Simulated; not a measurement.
# Heat capacity of CsH from its phonons

CsH, cubic, space group Fm3̄m (No. 225); a = 6.254 Å. The phonons behind the curve were computed with PBEsol by linear response on a 4 × 4 × 4 mesh of wavevectors (a plane-wave cutoff of 420 eV and 8 × 8 × 8 k-points), at the computed lattice constants.

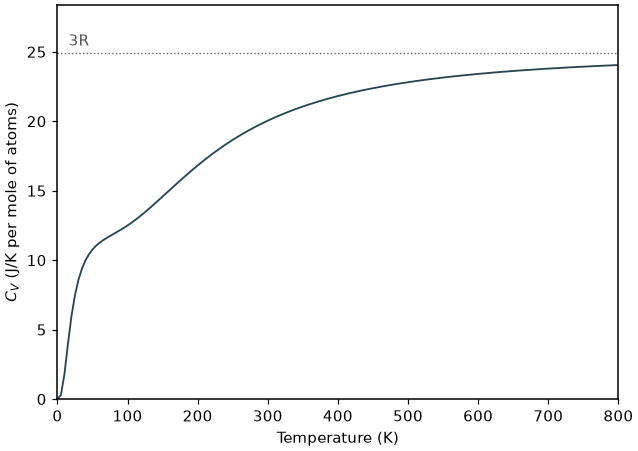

At 300 K the heat capacity is 20.1 J/K per mole of atoms, 80 % of the classical 3R = 24.9. Half of 3R is reached at 99 K and 90 % at 457 K. The highest phonon frequency is 698 cm⁻¹, which corresponds to 1005 K: far below that temperature the stiffest modes are hardly excited. The calculation is harmonic and at constant volume, so a measured heat capacity at constant pressure lies somewhat higher at high temperature.

Run time: 57 s on 4 threads of Arm Neoverse V1, shared host (DFPT phonons, PBEsol, CsH, 2 atoms, k-mesh 8×8×8, cutoff 420 eV, q-mesh 4×4×4).
